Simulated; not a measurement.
# Quasi-harmonic free energies of BeSe

BeSe, cubic, space group F4̄3m (No. 216). Phonons at six volumes (LDA) give the vibrational free energy that is added to the static energy. Triangles mark the minima; the curves are shifted so that they don't overlap.

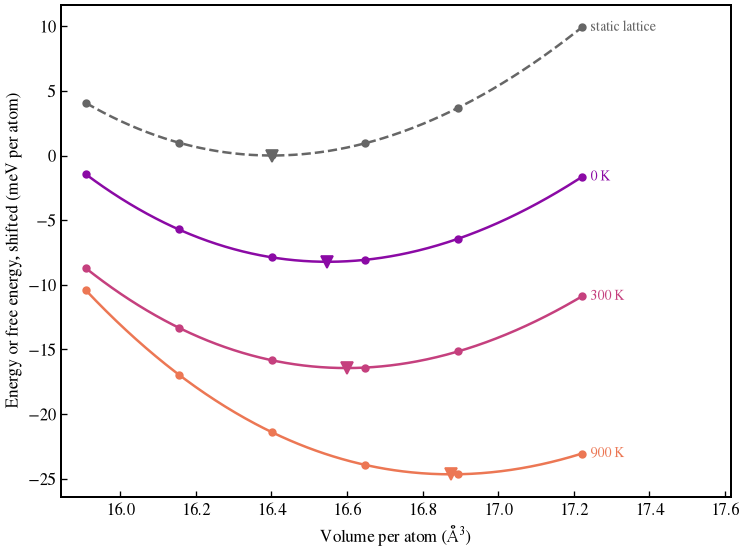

Zero-point vibrations alone move the best volume from 16.40 to 16.55 Å³ per atom, by 0.88 %. At 900 K the minimum lies at 16.88 Å³, 2.0 % above that at 0 K. Where phonons soften on expansion, a larger volume gains entropy, and with temperature that outweighs the elastic cost.

Values given without a source come from calculations.

The run (DFPT phonons, LDA, BeSe, 2 atoms, k-mesh 12×12×12, cutoff 420 eV, q-mesh 4×4×4) took 2.5 min on 4 threads of Arm Neoverse V2, shared host.
